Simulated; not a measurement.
# ε₂ of AgCl: LDA, r²SCAN and PBEsol compared

AgCl, cubic, space group Fm3̄m (No. 225), with a = 5.545 Å. The same cell was run with LDA, r²SCAN and PBEsol on 10 × 10 × 10 k-points with the bands interpolated in between, from independent transitions between the bands. The plot shows ε₂.

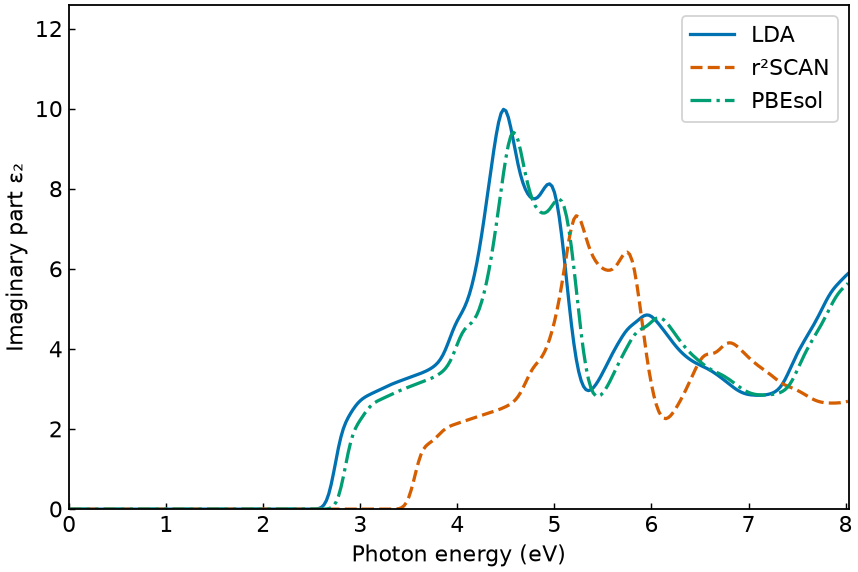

| functional | smallest vertical gap (eV) | ε∞ |
| --- | --- | --- |
| LDA | 2.76 | 5.83 |
| r²SCAN | 3.57 | 4.69 |
| PBEsol | 2.86 | 5.63 |

r²SCAN opens the widest vertical gap, 3.57 eV, 0.81 eV more than LDA, and has the lowest ε∞. Excitons are missing, so measured absorption is stronger near its onset. Local fields are left out. With LDA the smallest gap of all, 0.61 eV, is indirect; the weak absorption that sets in there needs phonons and is missing here. All of these functionals as a rule give too small a gap.

Values given without a source come from calculations.

Measured cost of the runs behind these results (SCF, optical response and bands, AgCl, 2 atoms, k-mesh 7×7×7, dense mesh 10×10×10), all on 4 threads of Arm Neoverse N1, shared host:

| level | cutoff | wall time |
| --- | --- | --- |
| PBEsol | 420 eV | 13 s |
| LDA | 420 eV | 13 s |
| r2SCAN | 500 eV | 21 s |
